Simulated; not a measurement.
# Spectral function of monolayer 1T-GeI₂

A single sheet of 1T-GeI₂, cut from the crystal (space group P3̄m1), with relaxed atoms (a = 4.064 Å in the plane). On the left, the states along lines of the zone; on the right, cuts at fixed wave vector, each scaled to its own maximum. Computed with LDA (a plane-wave cutoff of 420 eV and 6 × 6 × 1 k-points). Zero is the highest filled state on the path.

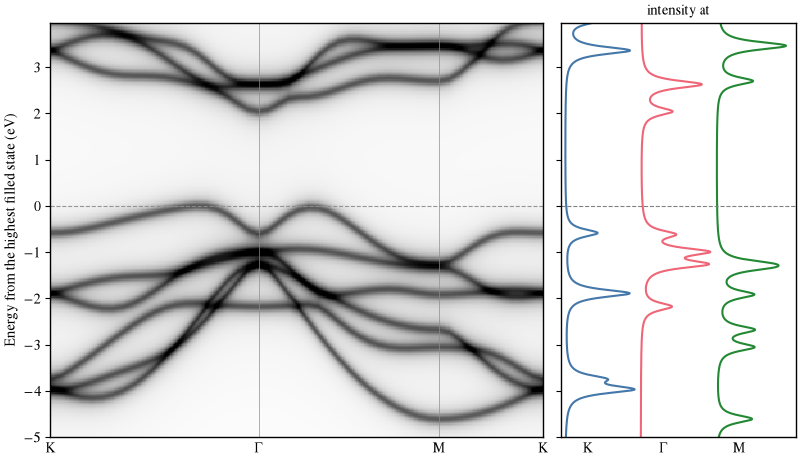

The highest filled state on the path lies between Γ and K, about 30 % of the way from Γ, the lowest empty one at Γ: an indirect gap of 2.04 eV, with 2.40 eV for the smallest vertical step, between Γ and M, about 28 % of the way from Γ. The curve at M has its uppermost filled peaks at −1.29 and −1.92 eV.

For this picture levels are drawn 200 meV wide (full width at half height), and joined by number between the computed points, so a crossing can look like a narrow gap; dark means much weight. No photoemission matrix elements are included. Photoemission itself sees only the part below zero. Whether GeI₂ takes this crystal structure at room conditions isn't tested here. Gaps from this functional are too small as a rule. The run has no spin–orbit coupling, which matters for I.

Run time: 2.8 s on 8 threads of Arm Neoverse V2, shared host (SCF, states at listed k-points, fields at the nuclei and DOS, LDA, GeI2, 3 atoms, k-mesh 6×6×1, cutoff 420 eV).
